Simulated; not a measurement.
# Thermal expansion of SrO

SrO (space group Fm3̄m, No. 225), a = 5.064 Å. Computed with LDA phonons in the quasi-harmonic approximation.

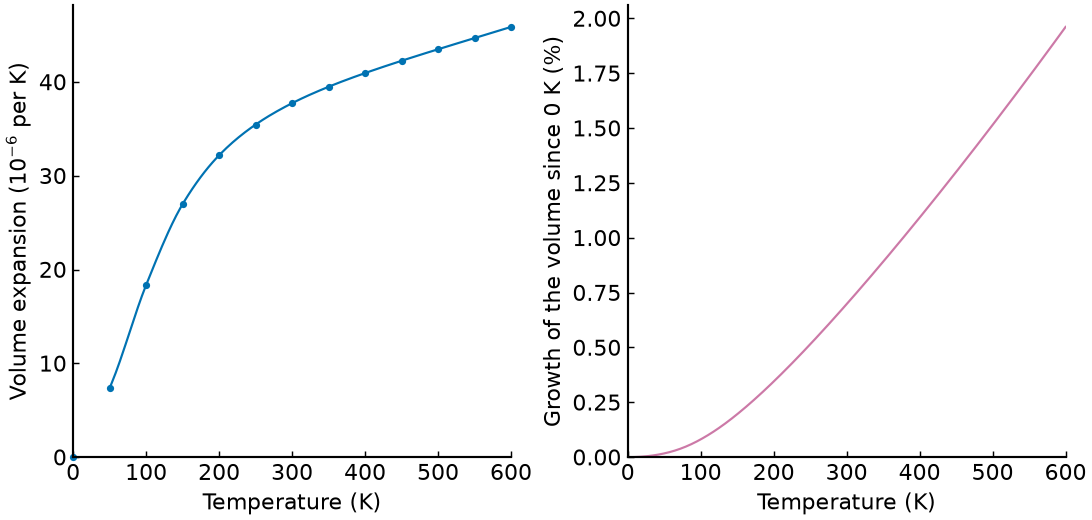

At 300 K the volume grows by 37.7 × 10⁻⁶ per kelvin, which is 12.6 × 10⁻⁶ for a length. From 0 to 600 K the volume grows by 1.96 % in all. These are quasi-harmonic values: phonons at several volumes, no other anharmonic effects.

Wall times in the study that this comes from, which may hold more runs than are used here (unnamed code, LDA, SrO, 2 atoms), all on 4 threads of Arm Neoverse V2, shared host:

| run | k-mesh | cutoff | q-mesh | runs | wall time |
| --- | --- | --- | --- | --- | --- |
| SCF | 6×6×6 | 420 eV | – | 1 | 0.73 s |
| cell relaxation | 8×8×8 | 420 eV | – | 2 | 0.9 to 1.8 s each |
| cell relaxation | 8×8×8 | 550 eV | – | 1 | 0.7 s |
| DFPT phonons and thermal expansion | 8×8×8 | 550 eV | 4×4×4 | 1 | 5.4 min |
